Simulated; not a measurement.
# CHGaN (quartet): one geometry, many settings at a displaced geometry (v1)

What do other methods and options give for CHGaN (quartet) at this geometry, and how long do they take?

Program: an electronic-structure code, Gaussian basis. Level of theory: the settings change from run to run. These are calculated values, not measurements.

19 further runs of the same task are left out: 6 that didn't finish, 13 set aside as unsound or not needed.

### 1 The geometry

The geometry is a PBE0/def2-TZVP stationary point (not a proven minimum) with its atoms shifted at random (size 0.040 Å). No spin-orbit coupling is included. The filled d shell of Ga may be among the frozen orbitals whatever the setting's name suggests; the logs give the count.

4 atoms, charge 0, spin multiplicity 4.

Atoms are counted from 1 here; the program's logs count them from 0.

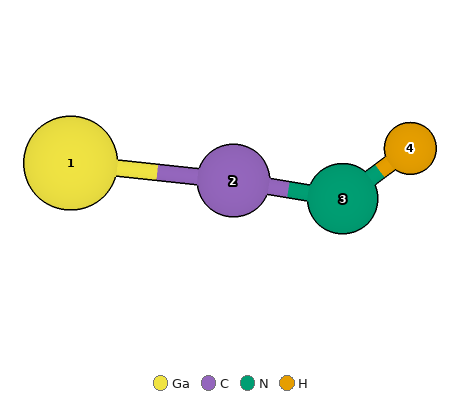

The geometry (gallium yellow, carbon purple, nitrogen teal, hydrogen amber); atoms are numbered from 1 in the order of the file.

### 2 CCSD on ROHF/cc-pVDZ

Contents of in.yaml:

```yaml
crystal:
  periodic: [false, false, false]
  atoms:
    - {symbol: Ga, position_ang: [0.002337, -0.121881, 2.182968]}
    - {symbol: C, position_ang: [0.001508, -0.127552, 0.336572]}
    - {symbol: N, position_ang: [0.049467, -0.193641, -0.909429]}
    - {symbol: H, position_ang: [-0.053311, 0.443074, -1.610110]}
basis:
  gaussian: {orbitals: cc-pVDZ}
magnetization: {spin_polarized: false, initial_magnetization: 3}
correlation: {method: ccsd, electrons: outside_noble_gas, diis_vectors: 4}
scf: {omitted_lower_state_checks: [cluster_reference]}
```

Command:

```bash
> dft run in.yaml --threads 1 --pin off --events-out ev --progress --plain --max-ram 2393MiB
```

The log of the run, shortened:

```text
Functional definition: HF
  name "HF"
  cite "Fock, Z. Phys. 61, 126 (1930) doi:10.1007/BF01340294"
  parent pbe
[...]
637 factors; integrals over basis functions are off by at most 1.2e-3 eV
[...]
mean field -54857.73815778 eV, -2015.9846933881 hartree, gradient 2.9e-6 eV, S^2 3.750000; 7 other end points of the search recorded, 0 dependent functions left out
16 core orbitals not correlated, not the lowest: weight in the atoms' cores, before any rotation towards them, 0.706 or more for the frozen orbitals, at most 0.587 for the correlated occupied ones
reference -54857.73815778 eV, -2015.9846933881 hartree; 8, 5 occupied and 36, 39 virtual orbitals, 637 factors
second order -8.55294191 eV of doubles, -0.03946493 eV of singles
cycle   1  -8.53412971 eV  change    6.0e-2 eV  update   1.1e-1
[...]
cycle  16  -9.01752423 eV  change   -1.1e-5 eV  update   3.8e-6
Total energy: -54866.75568201 eV, -2016.3160812912 hartree
Checks for a lower state left out: cluster_reference
```

Run time: 4.3 s. Hardware: 1 thread of Arm Neoverse V1, shared host.

From the report: correlation -9.0175 eV; T1 0.036; largest double amplitude 0.09.

### 3 MP2 on UHF/cc-pVDZ

Edit in.yaml of step 2 so:

```diff
@@ -9,4 +9,4 @@
   gaussian: {orbitals: cc-pVDZ}
-magnetization: {spin_polarized: false, initial_magnetization: 3}
-correlation: {method: ccsd, electrons: outside_noble_gas, diis_vectors: 4}
-scf: {omitted_lower_state_checks: [cluster_reference]}
+magnetization: {spin_polarized: true, initial_magnetization: 3}
+correlation: {method: mp2, electrons: outside_noble_gas}
+scf: {lower_state_search: full}
```

Launched as before.

The log of the run, shortened:

```text
Functional definition: HF
  name "HF"
  cite "Fock, Z. Phys. 61, 126 (1930) doi:10.1007/BF01340294"
  parent pbe
[...]
637 factors; integrals over basis functions are off by at most 1.2e-3 eV
[...]
mean field -54857.89072637 eV, -2015.9903001803 hartree, gradient 2.4e-6 eV, S^2 3.816980; 16 other end points of the search recorded, 0 dependent functions left out
16 core orbitals not correlated, not the lowest: weight in the atoms' cores, before any rotation towards them, 0.912 or more for the frozen orbitals, at most 0.088 for the correlated occupied ones
reference -54857.89072637 eV, -2015.9903001803 hartree; 8, 5 occupied and 36, 39 virtual orbitals, 637 factors
second order -8.34769566 eV of doubles, -0.00000000 eV of singles
Total energy: -54866.23842203 eV, -2016.2970723373 hartree
```

It took 7 s on 1 thread of Arm Neoverse V1, shared host.

From the report: ⟨S²⟩ of the determinant 3.817 (pure quartet: 3.75).

### 4 BCCD/cc-pVDZ

Edit in.yaml of step 3 so:

```diff
@@ -10,3 +10,4 @@
 magnetization: {spin_polarized: true, initial_magnetization: 3}
-correlation: {method: mp2, electrons: outside_noble_gas}
-scf: {lower_state_search: full}
+hamiltonian: {xc: {name: B3LYP}}
+correlation: {method: bccd, electrons: outside_noble_gas, diis_vectors: 1}
+accuracy: high
```

Launched as before.

The log of the run, shortened:

```text
Functional definition: B3LYP
  name "B3LYP"
  cite "Stephens, Devlin, Chabalowski & Frisch, J. Phys. Chem. 98, 11623 (1994) doi:10.1021/j100096a001"
  cite "Becke, Phys. Rev. A 38, 3098 (1988) doi:10.1103/PhysRevA.38.3098"
  cite "Lee, Yang & Parr, Phys. Rev. B 37, 785 (1988) doi:10.1103/PhysRevB.37.785"
  cite "Vosko, Wilk & Nusair, Can. J. Phys. 58, 1200 (1980) doi:10.1139/p80-159"
[...]
1227 factors; integrals over basis functions are off by at most 4.4e-9 eV
[...]
mean field -54917.19695237 eV, -2018.1697637865 hartree, gradient 9.6e-8 eV, S^2 3.754462; 0 other end points of the search recorded, 0 dependent functions left out
16 core orbitals not correlated: weight in the atoms' cores, before any rotation towards them, 0.948 or more for the frozen orbitals, at most 0.046 for the correlated occupied ones
reference -54856.99286713 eV, -2015.9573044618 hartree; 8, 5 occupied and 36, 39 virtual orbitals, 1227 factors
second order -9.27802503 eV of doubles, -0.40969730 eV of singles
cycle   1  -9.07009577 eV  change    6.0e-1 eV  update   1.2e-1
[...]
cycle  45  -9.52157691 eV  change   8.4e-10 eV  update   1.5e-9
Total energy: -54866.51444404 eV, -2016.3072159593 hartree
```

Run time: 17 s. Hardware: 1 thread of Arm Neoverse V1, shared host; peak memory 0.32 GiB.

From the report: ⟨S²⟩ of the determinant 3.754 (pure quartet: 3.75); correlation -9.5216 eV; largest double amplitude 0.08.

### 5 CCSD on ROHF/def2-SVP

Contents of in.yaml:

```yaml
crystal:
  periodic: [false, false, false]
  atoms:
    - {symbol: Ga, position_ang: [0.002337, -0.121881, 2.182968]}
    - {symbol: C, position_ang: [0.001508, -0.127552, 0.336572]}
    - {symbol: N, position_ang: [0.049467, -0.193641, -0.909429]}
    - {symbol: H, position_ang: [-0.053311, 0.443074, -1.610110]}
basis:
  gaussian: {orbitals: def2-SVP}
magnetization: {spin_polarized: false, initial_magnetization: 3}
correlation: {method: ccsd, electrons: outside_noble_gas}
accuracy: high
scf: {lower_state_search: light}
```

Same command.

The log of the run, shortened:

```text
Functional definition: HF
  name "HF"
  cite "Fock, Z. Phys. 61, 126 (1930) doi:10.1007/BF01340294"
  parent pbe
[...]
1248 factors; integrals over basis functions are off by at most 8.9e-9 eV
[...]
mean field -54849.68219134 eV, -2015.6886420820 hartree, gradient 2.1e-8 eV, S^2 3.750000; 9 other end points of the search recorded, 0 dependent functions left out
[...]
determinant -54849.68219134 eV, -2015.6886420820 hartree, with singles and doubles -54858.67585417 eV, -2016.0191530948 hartree
determinant -54847.98272057 eV, -2015.6261876830 hartree, with singles and doubles -54856.60682264 eV, -2015.9431175885 hartree
determinant -54847.45160156 eV, -2015.6066694193 hartree, with singles and doubles -54855.61577157 eV, -2015.9066971333 hartree
determinant -54846.78704525 eV, -2015.5822474256 hartree, with singles and doubles -54855.43475056 eV, -2015.9000447338 hartree
16 core orbitals not correlated, not the lowest: weight in the atoms' cores, before any rotation towards them, 0.803 or more for the frozen orbitals, at most 0.474 for the correlated occupied ones
reference -54849.68219134 eV, -2015.6886420820 hartree; 8, 5 occupied and 41, 44 virtual orbitals, 1248 factors
second order -8.54319211 eV of doubles, -0.04033907 eV of singles
cycle   1  -8.99421855 eV  change   -5.6e-4 eV  update   3.1e-3
[...]
cycle  22  -8.99603888 eV  change  -6.0e-10 eV  update  6.0e-10
Total energy: -54858.67823023 eV, -2016.0192404133 hartree
```

Wall time 22 s (1 thread of Arm Neoverse V1, shared host); peak memory 0.28 GiB.

From the report: correlation -8.9960 eV; T1 0.036; largest double amplitude 0.09.

### 6 HF/cc-pVDZ

Contents of in.yaml:

```yaml
crystal:
  periodic: [false, false, false]
  atoms:
    - {symbol: Ga, position_ang: [0.002337, -0.121881, 2.182968]}
    - {symbol: C, position_ang: [0.001508, -0.127552, 0.336572]}
    - {symbol: N, position_ang: [0.049467, -0.193641, -0.909429]}
    - {symbol: H, position_ang: [-0.053311, 0.443074, -1.610110]}
basis:
  gaussian: {orbitals: cc-pVDZ}
magnetization: {spin_polarized: true, initial_magnetization: 3}
hamiltonian: {xc: hf}
output: {forces: true, orbitals: {seedname: orbitals}}
```

Launched as before.

The log of the run, shortened:

```text
Functional definition: HF
  name "HF"
  cite "Fock, Z. Phys. 61, 126 (1930) doi:10.1007/BF01340294"
  parent pbe
[...]
637 factors; integrals over basis functions are off by at most 1.2e-3 eV
[...]
mean field -54857.89072637 eV, -2015.9903001803 hartree, gradient 4.9e-5 eV, S^2 3.816979; 0 other end points of the search recorded, 0 dependent functions left out
[...]
reference -54857.89072637 eV, -2015.9903001803 hartree; 24, 21 occupied and 36, 39 virtual orbitals, 637 factors
Total energy: -54857.89072637 eV, -2015.9903001803 hartree
Atom 0 at     0.002337    -0.121881     2.182968 Å, force    -0.027659    -0.047421     0.373356 eV/Å
Atom 1 at     0.001508    -0.127552     0.336572 Å, force     0.204585     0.097515    -5.201637 eV/Å
Atom 2 at     0.049467    -0.193641    -0.909429 Å, force     0.204749    -2.278584     6.822299 eV/Å
Atom 3 at    -0.053311     0.443074    -1.610110 Å, force    -0.381674     2.228490    -1.994018 eV/Å
Dipole moment:    -0.037282     0.236744    -0.069221 e Å
```

Run time: 3.2 s. Hardware: 1 thread of Arm Neoverse V1, shared host.

From the report: ⟨S²⟩ of the determinant 3.817 (pure quartet: 3.75).

### 7 BCCD(T) on UHF/6-31G

Edit in.yaml of step 6 so:

```diff
@@ -8,5 +8,5 @@
 basis:
-  gaussian: {orbitals: cc-pVDZ}
+  gaussian: {orbitals: 6-31G}
 magnetization: {spin_polarized: true, initial_magnetization: 3}
-hamiltonian: {xc: hf}
-output: {forces: true, orbitals: {seedname: orbitals}}
+correlation: {method: bccd_t, electrons: outside_noble_gas}
+output: {forces: true}
```

The command is unchanged.

The log of the run, shortened:

```text
Functional definition: HF
  name "HF"
  cite "Fock, Z. Phys. 61, 126 (1930) doi:10.1007/BF01340294"
  parent pbe
[...]
542 factors; integrals over basis functions are off by at most 3.7e-4 eV
[...]
mean field -54848.81025394 eV, -2015.6565989733 hartree, gradient 3.0e-6 eV, S^2 3.825569; 6 other end points of the search recorded, 0 dependent functions left out
determinant -54848.81025394 eV, -2015.6565989733 hartree, with singles and doubles -54855.01017932 eV, -2015.8844420287 hartree
determinant -54847.22833939 eV, -2015.5984646859 hartree, with singles and doubles -54852.84807422 eV, -2015.8049861316 hartree
determinant -54846.69026007 eV, -2015.5786906357 hartree, with singles and doubles -54851.67519794 eV, -2015.7618837236 hartree
16 core orbitals not correlated, not the lowest: weight in the atoms' cores, before any rotation towards them, 0.972 or more for the frozen orbitals, at most 0.016 for the correlated occupied ones
reference -54848.81025394 eV, -2015.6565989733 hartree; 8, 5 occupied and 25, 28 virtual orbitals, 542 factors
second order -5.75853635 eV of doubles, -0.00000000 eV of singles
cycle   1  -6.14631627 eV  change    5.4e-2 eV  update   1.9e-2
[...]
cycle  15  -6.15393119 eV  change    3.2e-7 eV  update   4.5e-7
perturbative correction -0.31235369 eV, -0.0114787865 hartree
[...]
Total energy: -54855.27653882 eV, -2015.8942305598 hartree
Atom 0 at     0.002337    -0.121881     2.182968 Å, force    -0.013387    -0.069241     0.925316 eV/Å
Atom 1 at     0.001508    -0.127552     0.336572 Å, force     0.119436    -0.133109    -2.037806 eV/Å
Atom 2 at     0.049467    -0.193641    -0.909429 Å, force     0.236342    -1.945191     3.965320 eV/Å
Atom 3 at    -0.053311     0.443074    -1.610110 Å, force    -0.342392     2.147541    -2.852830 eV/Å
Dipole moment:    -0.040152     0.270796    -0.235509 e Å
```

Wall time 11 s (1 thread of Arm Neoverse V1, shared host).

From the report: ⟨S²⟩ of the determinant 3.826 (pure quartet: 3.75); correlation -6.4663 eV; largest double amplitude 0.08.

### 8 All runs side by side

```
                           level         correlated  functions  energy (eV)   time
            CCSD on ROHF/cc-pVDZ  outside noble gas         60  -54866.7557  4.3 s
              MP2 on UHF/cc-pVDZ  outside noble gas         60  -54866.2384    7 s
BCCD/cc-pVDZ (on B3LYP orbitals)  outside noble gas         60  -54866.5144   17 s
           CCSD on ROHF/def2-SVP  outside noble gas         65  -54858.6782   22 s
                      HF/cc-pVDZ                            60  -54857.8907  3.2 s
            BCCD(T) on UHF/6-31G  outside noble gas         49  -54855.2765   11 s
```

### 9 Summary of results

| quantity | value |
| --- | --- |
| runs | 6 |
| quickest | HF/cc-pVDZ, 3.2 s |
| slowest | CCSD on ROHF/def2-SVP, 22 s |

What this shows: Total energies in different bases, with other cores or another treatment of relativity can't be set against each other. CCSD on ROHF/def2-SVP took 7 times as long as HF/cc-pVDZ; the jobs differ in more than the method.
